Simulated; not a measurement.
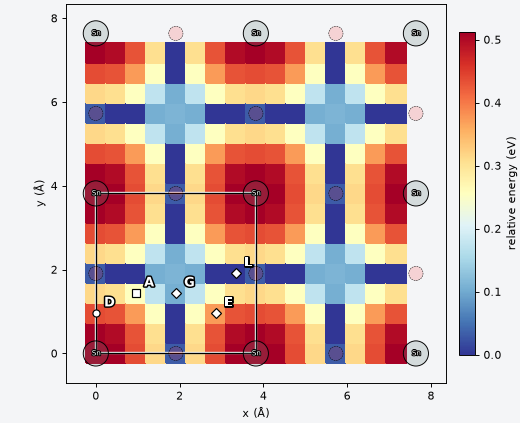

B on a two-dimensional sheet of SnO (4 atoms of substrate and one adsorbate in a 1 × 1 cell). B is moved over the surface cell; relaxed at each place: the height of the adsorbate's atoms; substrate rigid; the origin of the map has the adsorbate above Sn4. Places are given modulo a cell vector. The map is drawn in real space over the plane of the surface. The scan uses an 8 × 8 grid; 15 points were computed and 49 follow by symmetry. All energies are given in eV relative to the lowest grid point. The relaxed height changes by up to 0.9 Å between neighbouring points. The magnetic moment jumps between some neighbouring points. With one adsorbate in each 1 × 1 cell, its nearest image is 3.8 Å away, so neighbouring adsorbates interact. Theory: DFT PBE+D3(BJ), scalar-relativistic, plane waves, PAW. Settings: cutoff 420 eV, k-mesh 7×7×1, gaussian smearing 0.05 eV, spin-polarised.

In the figure: one coloured cell a grid point, labelled circles for the atoms of the top layer and small ones for the second layer, the outline of one cell of the 2 × 2 shown, lettered points.

Rank the lettered points by energy, lowest first.

L (0.000 eV), G (0.106 eV), A (0.255 eV), E (0.374 eV), D (0.438 eV).

PAW datasets: the set soft_1.

Run time: the run behind this (5 atoms in its input) took 34 min of wall time on one thread of Arm Neoverse V2. Launch command: `dft run input.yaml --threads 1 --pin off --max-ram 3072MiB --backend cpu --events-out ev --progress --plain --runs-dir out`. The host was shared, so the time is rough. The program was a development build.
